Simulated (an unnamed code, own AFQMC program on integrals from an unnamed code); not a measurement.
# AlB− (doublet): quantum Monte Carlo beside coupled cluster, aug-cc-pVDZ, part 2 of 3

unnamed code, Gaussian basis, and an in-house AFQMC program on its integrals; all values are calculated; aug-cc-pVDZ, frozen cores. Earlier steps stand in the parts before.

## Step 10: CCSD(T) on UHF

File in.yaml:

```yaml
crystal:
  periodic: [false, false, false]
  atoms:
    - {symbol: B, position_ang: [0.000000, 0.000000, 0.000000]}
    - {symbol: Al, position_ang: [0.000000, 0.000000, 2.023407]}
basis:
  gaussian: {orbitals: "def2-TZVPPD.json"}
total_charge: -1
magnetization: {spin_polarized: true, initial_magnetization: 1}
correlation: {method: ccsd_t, electrons: outside_noble_gas}
```

On the command line:

```bash
$ dft run in.yaml --threads 1 --pin off --events-out ev --progress --plain --max-ram 15360MiB --backend cuda --devices 0, --max-vram 18GiB
```

The program printed, cut to the lines that bear on the results:

```text
Functional definition: HF
  name "HF"
  cite "Fock, Z. Phys. 61, 126 (1930) doi:10.1007/BF01340294"
  parent pbe
[...]
508 factors; integrals over basis functions are off by at most 1.2e-3 eV
[...]
mean field -7251.19833514 eV, -266.4766237777 hartree, gradient 1.2e-6 eV, S^2 1.999313; 36 other end points of the search recorded, 0 dependent functions left out
determinant -7251.19833514 eV, -266.4766237777 hartree, with singles and doubles -7255.26309656 eV, -266.6260010046 hartree
[...]
reference -7251.06846456 eV, -266.4718511217 hartree; 4, 3 occupied and 75, 76 virtual orbitals, 508 factors
second order -3.27271470 eV of doubles, -0.00000000 eV of singles
cycle   1  -4.15225544 eV  change    1.5e-8 eV  update   6.6e-6
perturbative correction -0.31301841 eV, -0.0115032143 hartree
WARN: the results are in doubt because among natural orbitals full CI differs from the method by +0.613 eV
Total energy: -7255.53373840 eV, -266.6359469089 hartree
In doubt: among natural orbitals full CI differs from the method by +0.613 eV
```

Wall time 14 s (1 × NVIDIA H100 80GB HBM3 with 1 thread of AMD EPYC 7R13 (Zen 3), shared host); peak host memory 1.6 GiB.

From the report: ⟨S²⟩ of the determinant 1.800 (pure doublet: 0.75); correlation -4.4653 eV; T1 0.052; largest double amplitude 0.09. The determinant is far from a pure spin state, so its energy mixes those of several spin states (harmless only where they are near-degenerate, as at dissociation). The program marks this result as in doubt; its last lines say why.

## Step 11: CCSD(T) on UHF

in.yaml: that of step 10 with these lines changed.

```diff
@@ -6,3 +6,3 @@
 basis:
-  gaussian: {orbitals: "def2-TZVPPD.json"}
+  gaussian: {orbitals: "def2-QZVPPD.json"}
 total_charge: -1
```

Launched as before.

The program printed, cut to the lines that bear on the results:

```text
Functional definition: HF
  name "HF"
  cite "Fock, Z. Phys. 61, 126 (1930) doi:10.1007/BF01340294"
  parent pbe
[...]
832 factors; integrals over basis functions are off by at most 8.8e-4 eV
[...]
mean field -7251.42720303 eV, -266.4850345175 hartree, gradient 7.6e-6 eV, S^2 2.002883; 43 other end points of the search recorded, 0 dependent functions left out
determinant -7251.42720303 eV, -266.4850345175 hartree, with singles and doubles -7255.71051945 eV, -266.6424434927 hartree
[...]
reference -7251.30671725 eV, -266.4806067467 hartree; 4, 3 occupied and 129, 130 virtual orbitals, 832 factors
second order -3.49277366 eV of doubles, -0.00000000 eV of singles
cycle   1  -4.29460569 eV  change   -1.7e-7 eV  update   5.8e-6
perturbative correction -0.33168735 eV, -0.0121892853 hartree
WARN: the results are in doubt because among natural orbitals full CI differs from the method by +0.576 eV
Total energy: -7255.93301029 eV, -266.6506198800 hartree
In doubt: among natural orbitals full CI differs from the method by +0.576 eV
```

Run time: 30 s. Hardware: 1 × NVIDIA H100 80GB HBM3 with 1 thread of AMD EPYC 7R13 (Zen 3), shared host; peak host memory 1.6 GiB.

From the report: ⟨S²⟩ of the determinant 1.800 (pure doublet: 0.75); correlation -4.6263 eV; T1 0.054; largest double amplitude 0.05. The determinant is far from a pure spin state, so its energy mixes those of several spin states (harmless only where they are near-degenerate, as at dissociation). The program marks this result as in doubt; its last lines say why.

## Step 12: PBE (unrestricted)

File in.yaml:

```yaml
crystal:
  periodic: [false, false, false]
  atoms:
    - {symbol: B, position_ang: [0.000000, 0.000000, 0.000000]}
    - {symbol: Al, position_ang: [0.000000, 0.000000, 2.023407]}
basis:
  gaussian: {orbitals: def2-TZVPD}
total_charge: -1
magnetization: {spin_polarized: true, initial_magnetization: 1}
hamiltonian: {xc: {name: PBE}}
output: {orbitals: {seedname: orbitals}}
```

On the command line:

```bash
$ dft run in.yaml --threads 1 --pin off --events-out ev --progress --plain --max-ram 5120MiB --backend cpu
```

The program printed, cut to the lines that bear on the results:

```text
Functional definition: PBE
  name "PBE"
  cite "Perdew, Burke & Ernzerhof, Phys. Rev. Lett. 77, 3865 (1996) doi:10.1103/PhysRevLett.77.3865"
  parent pbe
[...]
429 factors; their error is unknown
[...]
mean field -7264.73189868 eV, -266.9739730644 hartree, gradient 8.4e-6 eV, S^2 1.770189; 20 other end points of the search recorded, 0 dependent functions left out
reference -7264.73193406 eV, -266.9739743645 hartree; 10, 9 occupied and 70, 71 virtual orbitals, 429 factors
Total energy: -7264.73193406 eV, -266.9739743645 hartree
```

Wall time 16 s (1 thread of AMD EPYC 7R13 (Zen 3), shared host); peak memory 1.6 GiB.

From the report: ⟨S²⟩ of the determinant 1.770 (pure doublet: 0.75). The determinant is far from a pure spin state, so its energy mixes those of several spin states (harmless only where they are near-degenerate, as at dissociation).

## Step 13: r2SCAN (unrestricted)

in.yaml: that of step 12 with these lines changed.

```diff
@@ -9,3 +9,2 @@
 magnetization: {spin_polarized: true, initial_magnetization: 1}
-hamiltonian: {xc: {name: PBE}}
-output: {orbitals: {seedname: orbitals}}
+hamiltonian: {xc: {name: r2SCAN}}
```

Launched as before.

The program printed, cut to the lines that bear on the results:

```text
Functional definition: r2SCAN
  name "r2SCAN"
  cite "Furness, Kaplan, Ning, Perdew & Sun, J. Phys. Chem. Lett. 11, 8208 (2020) doi:10.1021/acs.jpclett.0c02405"
  cite "Furness, Kaplan, Ning, Perdew & Sun, J. Phys. Chem. Lett. 11, 9248 (2020) doi:10.1021/acs.jpclett.0c03077"
  parent r2scan
[...]
429 factors; their error is unknown
[...]
mean field -7268.34672107 eV, -267.1068153369 hartree, gradient 1.4e-6 eV, S^2 1.789847; 18 other end points of the search recorded, 0 dependent functions left out
reference -7268.34674618 eV, -267.1068162596 hartree; 10, 9 occupied and 70, 71 virtual orbitals, 429 factors
Total energy: -7268.34674618 eV, -267.1068162596 hartree
```

It took 32 s on 1 thread of AMD EPYC 7R13 (Zen 3), shared host; peak memory 1.6 GiB.

From the report: ⟨S²⟩ of the determinant 1.790 (pure doublet: 0.75). The determinant is far from a pure spin state, so its energy mixes those of several spin states (harmless only where they are near-degenerate, as at dissociation).

## Step 14: PBE0 (unrestricted)

in.yaml: that of step 13 with these lines changed.

```diff
@@ -9,2 +9,3 @@
 magnetization: {spin_polarized: true, initial_magnetization: 1}
-hamiltonian: {xc: {name: r2SCAN}}
+hamiltonian: {xc: {name: PBE0}}
+output: {orbitals: {seedname: orbitals}}
```

The command is unchanged.

The program printed, cut to the lines that bear on the results:

```text
Functional definition: PBE0
  name "PBE0"
  cite "Adamo & Barone, J. Chem. Phys. 110, 6158 (1999) doi:10.1063/1.478522"
  cite "Perdew, Burke & Ernzerhof, Phys. Rev. Lett. 77, 3865 (1996) doi:10.1103/PhysRevLett.77.3865"
  parent pbe
[...]
459 factors; their error is unknown
[...]
mean field -7265.35444342 eV, -266.9968511616 hartree, gradient 1.6e-6 eV, S^2 1.781643; 7 other end points of the search recorded, 0 dependent functions left out
reference -7265.35446973 eV, -266.9968521283 hartree; 10, 9 occupied and 70, 71 virtual orbitals, 459 factors
Total energy: -7265.35446973 eV, -266.9968521283 hartree
```

Run time: 11 s. Hardware: 1 thread of AMD EPYC 7R13 (Zen 3), shared host; peak memory 1.6 GiB.

From the report: ⟨S²⟩ of the determinant 1.782 (pure doublet: 0.75). The determinant is far from a pure spin state, so its energy mixes those of several spin states (harmless only where they are near-degenerate, as at dissociation).

## Step 15: B3LYP (unrestricted)

in.yaml: that of step 14 with these lines changed.

```diff
@@ -9,3 +9,2 @@
 magnetization: {spin_polarized: true, initial_magnetization: 1}
-hamiltonian: {xc: {name: PBE0}}
-output: {orbitals: {seedname: orbitals}}
+hamiltonian: {xc: {name: B3LYP}}
```

Launched as before.

The program printed, cut to the lines that bear on the results:

```text
Functional definition: B3LYP
  name "B3LYP"
  cite "Stephens, Devlin, Chabalowski & Frisch, J. Phys. Chem. 98, 11623 (1994) doi:10.1021/j100096a001"
  cite "Becke, Phys. Rev. A 38, 3098 (1988) doi:10.1103/PhysRevA.38.3098"
  cite "Lee, Yang & Parr, Phys. Rev. B 37, 785 (1988) doi:10.1103/PhysRevB.37.785"
  cite "Vosko, Wilk & Nusair, Can. J. Phys. 58, 1200 (1980) doi:10.1139/p80-159"
[...]
445 factors; their error is unknown
[...]
mean field -7270.08414801 eV, -267.1706645992 hartree, gradient 6.3e-6 eV, S^2 1.769775; 12 other end points of the search recorded, 0 dependent functions left out
reference -7270.08431374 eV, -267.1706706899 hartree; 10, 9 occupied and 70, 71 virtual orbitals, 445 factors
Total energy: -7270.08431374 eV, -267.1706706899 hartree
```

Run time: 22 s. Hardware: 1 thread of AMD EPYC 7R13 (Zen 3), shared host; peak memory 1.6 GiB.

From the report: ⟨S²⟩ of the determinant 1.770 (pure doublet: 0.75). The determinant is far from a pure spin state, so its energy mixes those of several spin states (harmless only where they are near-degenerate, as at dissociation).

## Step 16: wB97M-V (unrestricted)

in.yaml: that of step 15 with these lines changed.

```diff
@@ -9,2 +9,3 @@
 magnetization: {spin_polarized: true, initial_magnetization: 1}
-hamiltonian: {xc: {name: B3LYP}}
+hamiltonian: {xc: {name: wB97M-V}}
+output: {orbitals: {seedname: orbitals}}
```

Same command.

The program printed, cut to the lines that bear on the results:

```text
Functional definition: wB97M-V
  name "wB97M-V"
  cite "Mardirossian & Head-Gordon, J. Chem. Phys. 144, 214110 (2016) doi:10.1063/1.4952647"
  cite "Becke, J. Chem. Phys. 107, 8554 (1997) doi:10.1063/1.475007"
  cite "Vydrov & Van Voorhis, J. Chem. Phys. 133, 244103 (2010) doi:10.1063/1.3521275"
  # Of w^i u^j: cxij and so on, Table III.
[...]
  gx(w, u) = 1 - cx + cx01*u + cx10*w
[...]
      + integral(e_c_pw_mod_opposite_spin*gos(b97_w_opposite, b97_u_opposite)) + vv10(b, c)
438 factors; their error is unknown
142 factors; integrals over basis functions are off by at most 8.3e-5 eV
[...]
mean field -7268.32803892 eV, -267.1061287806 hartree, gradient 2.5e-6 eV, S^2 1.760246; 8 other end points of the search recorded, 0 dependent functions left out
reference -7268.32807316 eV, -267.1061300389 hartree; 10, 9 occupied and 70, 71 virtual orbitals, 438 factors
Total energy: -7268.32807316 eV, -267.1061300389 hartree
```

It took 39 s on 1 thread of AMD EPYC 7R13 (Zen 3), shared host; peak memory 1.6 GiB.

From the report: ⟨S²⟩ of the determinant 1.760 (pure doublet: 0.75). The determinant is far from a pure spin state, so its energy mixes those of several spin states (harmless only where they are near-degenerate, as at dissociation).

## Step 17: B2PLYP (unrestricted)

in.yaml: that of step 16 with these lines changed.

```diff
@@ -9,3 +9,3 @@
 magnetization: {spin_polarized: true, initial_magnetization: 1}
-hamiltonian: {xc: {name: wB97M-V}}
-output: {orbitals: {seedname: orbitals}}
+hamiltonian: {xc: {name: B2PLYP}}
+correlation: {electrons: outside_noble_gas}
```

Launched as before.

The program printed, cut to the lines that bear on the results:

```text
Functional definition: B2PLYP
  name "B2PLYP"
  cite "Grimme, J. Chem. Phys. 124, 034108 (2006) doi:10.1063/1.2148954"
  cite "Becke, Phys. Rev. A 38, 3098 (1988) doi:10.1103/PhysRevA.38.3098"
  cite "Lee, Yang & Parr, Phys. Rev. B 37, 785 (1988) doi:10.1103/PhysRevB.37.785"
[...]
499 factors; integrals over basis functions are off by at most 1.0e-3 eV
[...]
mean field -7264.13054740 eV, -266.9518738124 hartree, gradient 2.8e-6 eV, S^2 1.841498; 10 other end points of the search recorded, 0 dependent functions left out
6 core orbitals not correlated: weight in the atoms' cores, before any rotation towards them, 1.000 or more for the frozen orbitals, at most 0.000 for the correlated occupied ones
reference -7264.13065143 eV, -266.9518776355 hartree; 4, 3 occupied and 70, 71 virtual orbitals, 499 factors
second order -4.34420762 eV of doubles, -0.00000000 eV of singles
Total energy: -7265.30358749 eV, -266.9949822406 hartree
```

It took 15 s on 1 thread of AMD EPYC 7R13 (Zen 3), shared host; peak memory 1.6 GiB.

From the report: ⟨S²⟩ of the determinant 1.841 (pure doublet: 0.75). The determinant is far from a pure spin state, so its energy mixes those of several spin states (harmless only where they are near-degenerate, as at dissociation).

## Step 18: Phaseless AFQMC, CISD trial on UHF

It reads the integrals that the CCSD(T) run on this determinant wrote.

On the command line:

```bash
$ afqmc ham --method phaseless --trial cisd --walkers 4000 --populations 20 --least-time 60 --time-step 0.005 --steps-per-block 50 --equilibration-blocks 28 --max-blocks 4000 --target-error 0.00016 --factor-cut 1e-05 --start spin_pure --seed 204 --release-times 0.24,0.51,0.99,1.62,2.4 --release-step 0.03 --release-every 3 --taylor-order 6
```

The program printed:

```text
orbitals 44  electrons 4 3  factors 317 of 503
reference energy -266.46723271 Eh
CCSD correlation -0.13895187 Eh in 19 cycles, weight of the determinant in the CISD state 0.8014
energy of the start -266.611358 Eh
 block  time / (1/Eh)  mean weight  energy / Eh
     1     0.250  0.9997  -266.605618
     2     0.500  0.9999  -266.602876
     3     0.750  0.9999  -266.601614
     4     1.000  0.9997  -266.601274
     5     1.250  1.0001  -266.601282
     6     1.500  0.9999  -266.601544
     7     1.750  1.0000  -266.602035
     8     2.000  0.9999  -266.602392
     9     2.250  0.9999  -266.602706
    10     2.500  1.0000  -266.603110
    11     2.750  0.9999  -266.602970
    13     3.250  1.0000  -266.603638
    15     3.750  0.9996  -266.603643
    17     4.250  1.0001  -266.604336
    19     4.750  0.9999  -266.604852
    21     5.250  1.0000  -266.604307
    23     5.750  1.0000  -266.604188
    25     6.250  1.0000  -266.604586
    27     6.750  1.0001  -266.604927
    29     7.250  1.0001  -266.604027
    31     7.750  1.0000  -266.604881
    33     8.250  1.0001  -266.604005
    35     8.750  1.0000  -266.604390
    37     9.250  1.0000  -266.604940
    39     9.750  0.9999  -266.604975
    41    10.250  1.0002  -266.605929
    43    10.750  1.0000  -266.604367
    45    11.250  1.0001  -266.603828
    47    11.750  1.0001  -266.603724
    49    12.250  1.0001  -266.604087
    51    12.750  0.9998  -266.603727
    53    13.250  1.0000  -266.603891
    55    13.750  1.0000  -266.604046
    57    14.250  1.0002  -266.604004
    59    14.750  0.9999  -266.604502
    61    15.250  1.0002  -266.605198
    63    15.750  0.9999  -266.603908
    65    16.250  1.0001  -266.603709
    67    16.750  1.0000  -266.604051
    69    17.250  0.9998  -266.603753
    71    17.750  1.0000  -266.602651
    73    18.250  1.0002  -266.602842
    75    18.750  1.0001  -266.599994
    77    19.250  1.0000  -266.603580
    79    19.750  1.0000  -266.604611
    81    20.250  0.9999  -266.603926
    83    20.750  0.9999  -266.603675
    85    21.250  0.9999  -266.604254
    87    21.750  1.0002  -266.604531
error from the spread of 20 populations
released: time / (1/Eh)  energy / Eh  error  mean overlap
  0.24  -266.604664  0.000209  1.0012
  0.51  -266.604741  0.000090  1.0010
  0.99  -266.605294  0.000181  1.0011
  1.62  -266.605401  0.000103  1.0004
  2.40  -266.605725  0.000118  1.0008
energy -266.603989 +/- 0.000149 Eh
```

Energy -7254.6641 ± 0.0041 eV. Caveats: constraint bias not in the error; large difference; lower state.

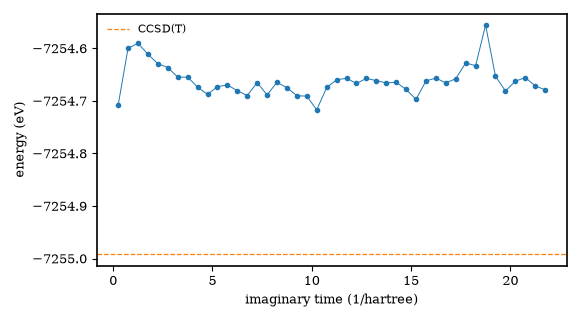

Block energies along the walk.

[end of part 2 of 3]
